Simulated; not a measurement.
**Run report: Ti$_{12}$S, geometry relaxation (part 1 of 2)**

Ti$_{12}$S (slab, 13 atoms in the cell), computed with DFT PBE, scalar-relativistic, plane waves, PAW, PAW set soft_1, no spin polarisation.

The structure derives from an entry of the Crystallography Open Database. The input holds or restrains some coordinates. Forces given for the steps count only the free coordinates.

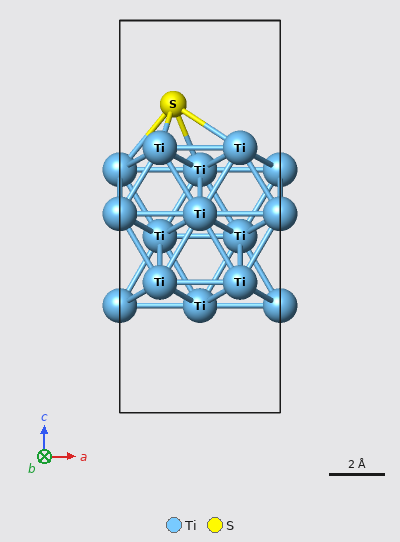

Figure 1. The structure as given in the input (ball-and-stick view of the cell of the calculation, with the vacuum cut short, along the b axis). An atom can appear more than once, as a periodic image.

### Input
```yaml
crystal:
  lattice:
    - [5.8763264169, 0.0, 0.0]
    - [0.0, 4.650465418, 0.0]
    - [0.0, 0.0, 21.2842241737]
  atoms:
    - { symbol: Ti, position: [0.0, 0.75, 0.1879326194] }
    - { symbol: Ti, position: [0.5, 0.75, 0.1879326194] }
    - { symbol: Ti, position: [0.25, 0.25, 0.2277825407] }
    - { symbol: Ti, position: [0.75, 0.25, 0.2277825407] }
    - { symbol: Ti, position: [0.25, 0.75, 0.3074823835] }
    - { symbol: Ti, position: [0.75, 0.75, 0.3074823835] }
    - { symbol: Ti, position: [0.0, 0.25, 0.3461291986] }
    - { symbol: Ti, position: [0.5, 0.25, 0.3461291986] }
    - { symbol: Ti, position: [0.0, 0.75, 0.4220680061] }
    - { symbol: Ti, position: [0.5, 0.75, 0.4220680061] }
    - { symbol: Ti, position: [0.25, 0.25, 0.4596937193] }
    - { symbol: Ti, position: [0.75, 0.25, 0.4596937193] }
    - { symbol: S, position: [0.3333333333, 0.5833333333, 0.5348667671] }
basis:
  ecutwfc: 420
kpoints:
  mp_grid: { grid: [5, 6, 1] }
hamiltonian:
  xc: pbe
  pseudopotentials: { kind: paw, paw: { folder: soft_1 } }
scf:
  occupations: { method: gaussian, width: 0.1 }
output:
  forces: true
  eigenvalues: true
relax:
  adjacent_minimum: "off"
  f_tol: 0.025
  max_steps: 16
  constraints:
    - { sites: [0, 1, 2, 3, 4, 5, 6, 7, 8, 9, 10, 11] }
    - { sites: [12], fix: xy }
efield:
  axis: 3
  dipole_correction: true
  ramp_width: 0.04
```

Hardware: 4 threads of Arm Neoverse V1, 24 GiB of memory available, shared host.

Command:
```bash
dft run input.yaml --threads 4 --pin off --max-ram 12288MiB --backend cpu --events-out ev --progress --plain --runs-dir out
```

### The program's output
```
Engine: dft, aarch64-unknown-linux-gnu
Pseudopotentials: kind: paw
Pseudopotential: Ti, paw, valence charge 12, recommended cutoff 420 eV (normal), [file]
Pseudopotential: S, paw, valence charge 6, recommended cutoff 420 eV (normal), [file]
Functional definition: PBE
  parameter kappa = 0.804
  parameter beta = 0.06672455060314922
  exchange = pbe_x(kappa = kappa, mu = beta*pi^2/3)
  correlation = pbe_c(beta = beta)
Crystal: 13 atoms, lattice volume = 581.648 Å³
Basis set: ecut = 420 eV, 11395 PW (Γ), exchange–correlation on 80×64×288 points (8 copies of the dense FFT grid, shifted against one another)
Bands: 90, of which v1, the nominal top of the filled ones, is band 75 counted from 1 (74 counted from 0)
Symmetry: 1 space group operations
Space group: P1 (ITA 1), of the structure as read, at distance tolerance 8.3e-5 Å
k-points: 16 of 30 (time reversal used)
Non-local potential: Ti, projectors of the file, l = 0: 3, l = 1: 2, l = 2: 3, l = 3: 1
Non-local potential: S, projectors of the file, l = 0: 2, l = 1: 2, l = 2: 1
PAW form: soft (Blöchl's): semilocal exchange-correlation on the pseudo side does not see the compensation charge
PAW one-centre angular grid: Ti, 590 points (default); XC on 64 Gauss nodes
PAW one-centre angular grid: S, 110 points (default); XC on 64 Gauss nodes
Initial density: superposition of atomic densities (neutral atoms: chi_scale 0, normalization atom)
Initial wavefunctions: pseudopotential atomic-orbital guess
Functional: x = pbe(κ = 0.804, μ = 0.2195149727645171), c = pbe(β = 0.06672455060314922)
SCF iter   1: F=—  HF=-30904.027910 eV  |F-HF|=—  |Δ(HF+E_count)|=         —  Δρ=5.18e-2  dr2=1.40e2  ethr=3.10e-3  p=-0.000 e·Å  D=-2.08e-7 V/Å  ΔV_dip=0.00 eV  dr2_dipole=3.54e0  V_vac-E_F(+/−)=7.97/7.97 eV  ⟨swp⟩=10.3  Hψ=7221  notcnv=0
efield: sawtooth ramp at fractional position 0.8414 (placed from the atoms, in the widest stretch of the axis that holds none; the zero of the levels goes with the place), width 0.0400; the density the first Hamiltonian is built on has a dipole p = -0.000 e·Å; the dipole correction subtracts the counter field D = -2.08e-7 V/Å, which shifts the + side's vacuum level by +0.00 eV against the − side's; the planar-averaged density in the ramp window peaks in size at 4.3e-7 e/Å³
preconditioner: auto → LDOS  [metal: Δε(μ)=0.024 eV  Ē_g=2.948 eV  σ=0.100 eV  W_gap=0.14  n_scr=104 (ndim 8)  ℏωp=11.3 eV  f_vac=0.514  D(μ)=14.44/eV (n_scr^D=98)  β→1.0]
SCF iter   2: F=—  HF=-30906.451374 eV  |F-HF|=—  |Δ(HF+E_count)|=    2.42e0  Δρ=8.00e-2  dr2=3.85e2  ethr=3.10e-3  p=-0.582 e·Å  D=-1.81e-1 V/Å  ΔV_dip=3.86 eV  dr2_dipole=1.01e2  V_vac-E_F(+/−)=3.56/-0.30 eV  ⟨swp⟩=13.8  Hψ=8701  notcnv=0  defer=57  recentre
SCF iter   3: F=—  HF=-30895.032374 eV  |F-HF|=—  |Δ(HF+E_count)|=    1.14e1  Δρ=2.18e-2  dr2=1.74e1  ethr=3.10e-3  p=-0.151 e·Å  D=-4.71e-2 V/Å  ΔV_dip=1.00 eV  dr2_dipole=9.31e-1  V_vac-E_F(+/−)=6.26/5.28 eV  ⟨swp⟩=11.6  Hψ=7004  notcnv=0  defer=55
SCF iter   4: F=—  HF=-30893.870047 eV  |F-HF|=—  |Δ(HF+E_count)|=    1.16e0  Δρ=5.89e-3  dr2=4.19e-1  ethr=3.10e-3  p=-0.079 e·Å  D=-2.45e-2 V/Å  ΔV_dip=0.52 eV  dr2_dipole=1.97e-2  V_vac-E_F(+/−)=5.05/4.54 eV  ⟨swp⟩=6.4  Hψ=2980  notcnv=0  defer=53
SCF iter   5: F=—  HF=-30893.847556 eV  |F-HF|=—  |Δ(HF+E_count)|=   2.25e-2  Δρ=2.31e-3  dr2=1.37e-1  ethr=2.79e-4  p=-0.109 e·Å  D=-3.40e-2 V/Å  ΔV_dip=0.72 eV  dr2_dipole=2.67e-2  V_vac-E_F(+/−)=4.79/4.06 eV  ⟨swp⟩=7.2  Hψ=3486  notcnv=0  defer=53
SCF iter   6: F=—  HF=-30893.852857 eV  |F-HF|=—  |Δ(HF+E_count)|=   5.30e-3  Δρ=1.61e-3  dr2=5.50e-2  ethr=9.13e-5  p=-0.137 e·Å  D=-4.28e-2 V/Å  ΔV_dip=0.91 eV  dr2_dipole=9.35e-3  V_vac-E_F(+/−)=4.74/3.83 eV  ⟨swp⟩=2.6  Hψ=1974  notcnv=0  defer=34
SCF iter   7: F=—  HF=-30893.851936 eV  |F-HF|=—  |Δ(HF+E_count)|=   9.21e-4  Δρ=5.02e-4  dr2=1.97e-3  ethr=3.67e-5  p=-0.143 e·Å  D=-4.46e-2 V/Å  ΔV_dip=0.95 eV  dr2_dipole=3.72e-5  V_vac-E_F(+/−)=4.71/3.77 eV  ⟨swp⟩=2.6  Hψ=1870  notcnv=0  defer=35
SCF iter   8: F=—  HF=-30893.853866 eV  |F-HF|=—  |Δ(HF+E_count)|=   1.93e-3  Δρ=1.84e-4  dr2=5.15e-4  ethr=1.31e-6  p=-0.141 e·Å  D=-4.39e-2 V/Å  ΔV_dip=0.93 eV  dr2_dipole=9.96e-5  V_vac-E_F(+/−)=4.72/3.79 eV  ⟨swp⟩=3.5  Hψ=2369  notcnv=0  defer=33
SCF iter   9: F=—  HF=-30893.854098 eV  |F-HF|=—  |Δ(HF+E_count)|=   2.32e-4  Δρ=1.01e-4  dr2=1.54e-4  ethr=3.43e-7  p=-0.141 e·Å  D=-4.39e-2 V/Å  ΔV_dip=0.93 eV  dr2_dipole=1.80e-5  V_vac-E_F(+/−)=4.72/3.79 eV  ⟨swp⟩=2.2  Hψ=1915  notcnv=0  defer=32
SCF iter  10: F=—  HF=-30893.854135 eV  |F-HF|=—  |Δ(HF+E_count)|=   3.73e-5  Δρ=4.58e-5  dr2=2.17e-5  ethr=1.03e-7  p=-0.143 e·Å  D=-4.45e-2 V/Å  ΔV_dip=0.95 eV  dr2_dipole=5.49e-7  V_vac-E_F(+/−)=4.72/3.77 eV  ⟨swp⟩=2.3  Hψ=1915  notcnv=0  defer=32
SCF iter  11: F=-30893.854145 eV  HF=-30893.854146 eV  |F-HF|=9.02e-7  |Δ(HF+E_count)|=   1.04e-5  Δρ=1.97e-5  dr2=4.97e-6  ethr=1.04e-8  p=-0.144 e·Å  D=-4.48e-2 V/Å  ΔV_dip=0.95 eV  dr2_dipole=1.55e-7  V_vac-E_F(+/−)=4.72/3.76 eV  ⟨swp⟩=24.4  Hψ=8406  notcnv=0
SCF 1 converged in 11 iterations: F = -30893.854145 eV  dr2 = 4.97e-6
  greatest PAW one-centre occupation: 0.999 electrons in one spin orbital (limit 2), on the Ti atom at site 4 (counted from 0), in its partial waves of l = 0
relax step   1: F+E_penalty+E_count = -30893.85414483 eV  Δ(F+E_penalty+E_count) = +0.000e0 eV  max|allowed force component| = 1.219e0 eV/Å  Δτ_max = 0.0000 Å  (11 SCF iters, dr2 threshold 1.56e-5 eV, accepted)
Initial density: handed on by an earlier stage of this run
Initial wavefunctions: those handed on with the density
iter 1 solved again at ethr=1.15e-4 eV; its pass at ethr=3.10e-3 eV (dr2=1.73e-1 eV) is discarded
SCF iter   1: F=—  HF=-30893.962949 eV  |F-HF|=—  |Δ(HF+E_count)|=         —  Δρ=3.46e-3  dr2=2.05e-1  ethr=1.15e-4  p=-0.144 e·Å  D=-4.48e-2 V/Å  ΔV_dip=0.95 eV  dr2_dipole=3.72e-3  V_vac-E_F(+/−)=4.72/3.77 eV  ⟨swp⟩=2.0  Hψ=4478  notcnv=0  defer=33
efield: sawtooth ramp at fractional position 0.8414 (handed on by an earlier solve), width 0.0400; the density the first Hamiltonian is built on has a dipole p = -0.144 e·Å; the dipole correction subtracts the counter field D = -4.48e-2 V/Å, which shifts the + side's vacuum level by +0.95 eV against the − side's; the planar-averaged density in the ramp window peaks in size at 3.4e-6 e/Å³
eigensolver tolerance schedule calibrated: the retry pair's looser diagonalisation under-reported the residual by θ = 0.16 (0.11/decade); ethr = c·dr2/N_el runs at the constant in force after the calibration composes with the one it found (an armed cap, an earlier calibration), c = 8.0e-2
preconditioner: auto → LDOS  [metal: Δε(μ)=0.022 eV  Ē_g=2.722 eV  σ=0.100 eV  W_gap=0.12  n_scr=104 (ndim 8)  ℏωp=11.3 eV  f_vac=0.535  D(μ)=22.19/eV (n_scr^D=174)  β→1.0]
SCF iter   2: F=—  HF=-30893.946741 eV  |F-HF|=—  |Δ(HF+E_count)|=   1.62e-2  Δρ=1.85e-3  dr2=3.83e-2  ethr=1.10e-4  p=-0.106 e·Å  D=-3.29e-2 V/Å  ΔV_dip=0.70 eV  dr2_dipole=2.73e-5  V_vac-E_F(+/−)=4.46/3.76 eV  ⟨swp⟩=3.0  Hψ=1980  notcnv=0  defer=33
SCF iter   3: F=—  HF=-30893.943330 eV  |F-HF|=—  |Δ(HF+E_count)|=   3.41e-3  Δρ=5.56e-4  dr2=6.02e-3  ethr=2.05e-5  p=-0.114 e·Å  D=-3.55e-2 V/Å  ΔV_dip=0.75 eV  dr2_dipole=4.19e-4  V_vac-E_F(+/−)=4.52/3.76 eV  ⟨swp⟩=3.0  Hψ=2149  notcnv=0  defer=33
SCF iter   4: F=—  HF=-30893.942928 eV  |F-HF|=—  |Δ(HF+E_count)|=   4.02e-4  Δρ=2.01e-4  dr2=9.35e-4  ethr=3.23e-6  p=-0.110 e·Å  D=-3.43e-2 V/Å  ΔV_dip=0.73 eV  dr2_dipole=1.42e-4  V_vac-E_F(+/−)=4.49/3.76 eV  ⟨swp⟩=2.1  Hψ=1874  notcnv=0  defer=33
SCF iter   5: F=-30893.942872 eV  HF=-30893.942927 eV  |F-HF|=5.50e-5  |Δ(HF+E_count)|=   5.65e-7  Δρ=6.66e-5  dr2=7.01e-5  ethr=4.98e-8  p=-0.109 e·Å  D=-3.39e-2 V/Å  ΔV_dip=0.72 eV  dr2_dipole=8.51e-6  V_vac-E_F(+/−)=4.48/3.76 eV  ⟨swp⟩=14.4  Hψ=7472  notcnv=0
SCF 2 converged in 5 iterations: F = -30893.942872 eV  dr2 = 7.01e-5
relax step   2: F+E_penalty+E_count = -30893.94287234 eV  Δ(F+E_penalty+E_count) = -8.873e-2 eV  max|allowed force component| = 1.086e-1 eV/Å  Δτ_max = 0.1293 Å  (5 SCF iters, dr2 threshold 9.29e-5 eV, accepted)
SCF iter   1: F=—  HF=-30893.942762 eV  |F-HF|=—  |Δ(HF+E_count)|=         —  Δρ=3.62e-4  dr2=2.58e-3  ethr=1.04e-5  p=-0.109 e·Å  D=-3.39e-2 V/Å  ΔV_dip=0.72 eV  dr2_dipole=1.18e-4  V_vac-E_F(+/−)=4.48/3.76 eV  ⟨swp⟩=2.0  Hψ=2221  notcnv=0
efield: sawtooth ramp at fractional position 0.8414 (handed on by an earlier solve), width 0.0400; the density the first Hamiltonian is built on has a dipole p = -0.109 e·Å; the dipole correction subtracts the counter field D = -3.39e-2 V/Å, which shifts the + side's vacuum level by +0.72 eV against the − side's; the planar-averaged density in the ramp window peaks in size at 2.8e-6 e/Å³
preconditioner: auto → LDOS  [metal: Δε(μ)=0.005 eV  Ē_g=2.733 eV  σ=0.100 eV  W_gap=0.03  n_scr=104 (ndim 8)  ℏωp=11.3 eV  f_vac=0.536  D(μ)=22.16/eV (n_scr^D=174)  β→1.0]
SCF iter   2: F=—  HF=-30893.942596 eV  |F-HF|=—  |Δ(HF+E_count)|=   1.67e-4  Δρ=2.11e-4  dr2=5.23e-4  ethr=1.72e-6  p=-0.106 e·Å  D=-3.28e-2 V/Å  ΔV_dip=0.70 eV  dr2_dipole=3.11e-7  V_vac-E_F(+/−)=4.46/3.76 eV  ⟨swp⟩=2.9  Hψ=2119  notcnv=0
SCF iter   3: F=—  HF=-30893.943494 eV  |F-HF|=—  |Δ(HF+E_count)|=   8.99e-4  Δρ=7.23e-5  dr2=9.91e-5  ethr=3.49e-7  p=-0.106 e·Å  D=-3.31e-2 V/Å  ΔV_dip=0.70 eV  dr2_dipole=7.84e-6  V_vac-E_F(+/−)=4.46/3.76 eV  ⟨swp⟩=3.2  Hψ=2525  notcnv=0
SCF iter   4: F=—  HF=-30893.943491 eV  |F-HF|=—  |Δ(HF+E_count)|=   3.21e-6  Δρ=2.46e-5  dr2=1.31e-5  ethr=6.61e-8  p=-0.106 e·Å  D=-3.30e-2 V/Å  ΔV_dip=0.70 eV  dr2_dipole=1.60e-6  V_vac-E_F(+/−)=4.46/3.76 eV  ⟨swp⟩=2.0  Hψ=1843  notcnv=0
SCF iter   5: F=-30893.943492 eV  HF=-30893.943492 eV  |F-HF|=5.20e-8  |Δ(HF+E_count)|=   1.12e-6  Δρ=6.10e-6  dr2=3.99e-7  ethr=4.91e-10  p=-0.106 e·Å  D=-3.29e-2 V/Å  ΔV_dip=0.70 eV  dr2_dipole=3.46e-8  V_vac-E_F(+/−)=4.46/3.76 eV  ⟨swp⟩=10.2  Hψ=6633  notcnv=0
SCF 3 converged in 5 iterations: F = -30893.943492 eV  dr2 = 3.99e-7
relax step   3: F+E_penalty+E_count = -30893.94349239 eV  Δ(F+E_penalty+E_count) = -6.200e-4 eV  max|allowed force component| = 5.973e-3 eV/Å  Δτ_max = 0.0112 Å  (5 SCF iters, dr2 threshold 7.37e-7 eV, accepted)
iter 1 solved again at ethr=2.58e-10 eV; its pass at ethr=3.10e-3 eV (dr2=3.88e-7 eV) is discarded
SCF iter   1: F=—  HF=-30893.942739 eV  |F-HF|=—  |Δ(HF+E_count)|=         —  Δρ=6.20e-6  dr2=3.89e-7  ethr=2.58e-10  p=-0.106 e·Å  D=-3.29e-2 V/Å  ΔV_dip=0.70 eV  dr2_dipole=2.76e-8  V_vac-E_F(+/−)=4.46/3.76 eV  ⟨swp⟩=1.4  Hψ=3464  notcnv=0
efield: sawtooth ramp at fractional position 0.8414 (handed on by an earlier solve), width 0.0400; the density the first Hamiltonian is built on has a dipole p = -0.106 e·Å; the dipole correction subtracts the counter field D = -3.29e-2 V/Å, which shifts the + side's vacuum level by +0.70 eV against the − side's; the planar-averaged density in the ramp window peaks in size at 2.8e-6 e/Å³
preconditioner: auto → LDOS  [metal: Δε(μ)=0.005 eV  Ē_g=2.734 eV  σ=0.100 eV  W_gap=0.03  n_scr=104 (ndim 8)  ℏωp=11.3 eV  f_vac=0.536  D(μ)=22.15/eV (n_scr^D=174)  β→1.0]
SCF iter   2: F=—  HF=-30893.943493 eV  |F-HF|=—  |Δ(HF+E_count)|=   7.54e-4  Δρ=4.41e-6  dr2=2.28e-7  ethr=2.58e-10  p=-0.106 e·Å  D=-3.29e-2 V/Å  ΔV_dip=0.70 eV  dr2_dipole=4.99e-9  V_vac-E_F(+/−)=4.46/3.76 eV  ⟨swp⟩=2.1  Hψ=2460  notcnv=0
SCF iter   3: F=-30893.943493 eV  HF=-30893.943493 eV  |F-HF|=1.67e-8  |Δ(HF+E_count)|=   2.48e-8  Δρ=1.70e-6  dr2=3.32e-8  ethr=6.67e-11  p=-0.106 e·Å  D=-3.29e-2 V/Å  ΔV_dip=0.70 eV  dr2_dipole=2.83e-9  V_vac-E_F(+/−)=4.46/3.76 eV  ⟨swp⟩=3.0  Hψ=5565  notcnv=0
SCF 4 converged in 3 iterations: F = -30893.943493 eV  dr2 = 3.32e-8
relax step   4: F+E_penalty+E_count = -30893.94349266 eV  Δ(F+E_penalty+E_count) = -2.780e-7 eV  max|allowed force component| = 6.095e-3 eV/Å  Δτ_max = 0.0000 Å  (3 SCF iters, accepted)
```

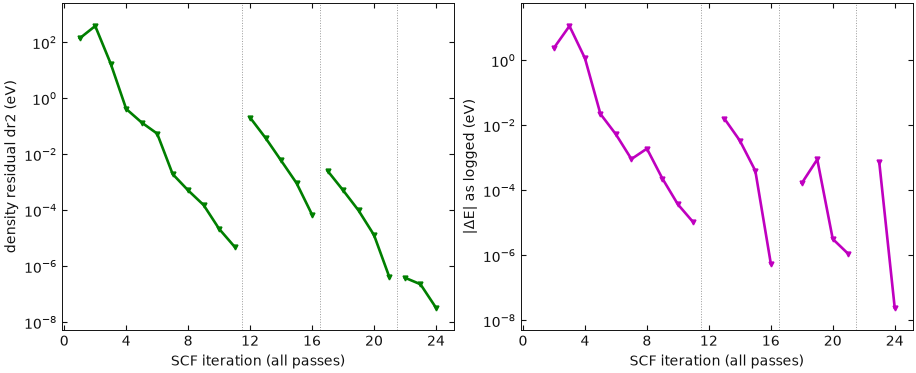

Figure 2. Convergence of the self-consistent field: density residual dr2 and size of the energy change against the SCF iteration. The dotted lines part the SCF passes of the relaxation: geometry steps, rejected trials and re-solves on a re-selected basis. The passes take 11, 5, 5 and 3 iterations.

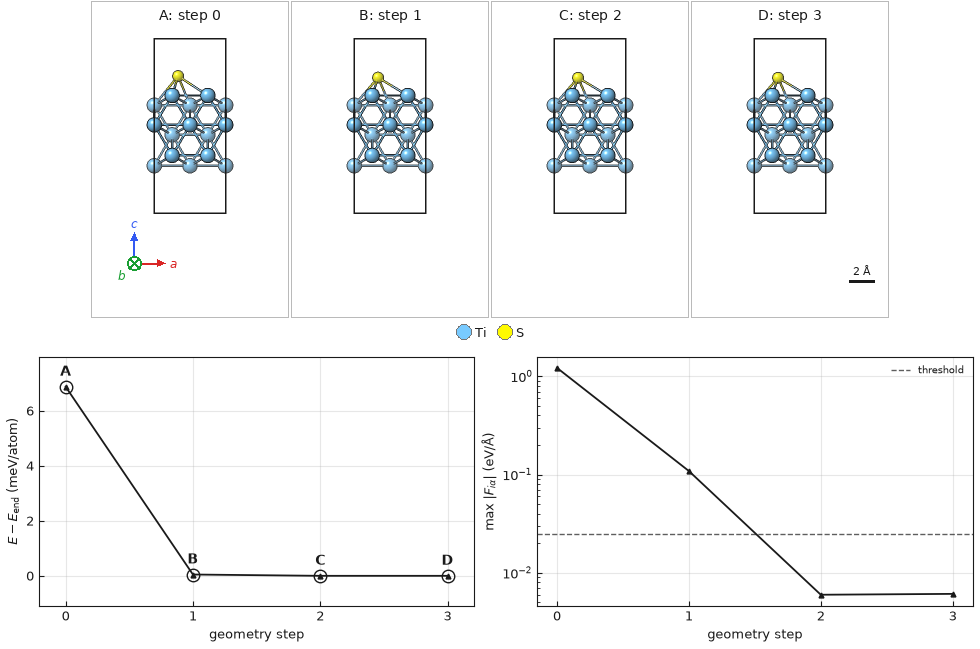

Figure 3. Frames of the restrained relaxation (ball-and-stick view of the cell of the calculation, with the vacuum cut short, along the b axis) above the curves, on which the letters mark them (the first geometry is step 0 here and step 1 in the log).

Cost: the PBE relaxation behind this (13 atoms in its input) needed 2.3 min on 4 threads of Arm Neoverse V1. The machine was shared, and the program was a development build.
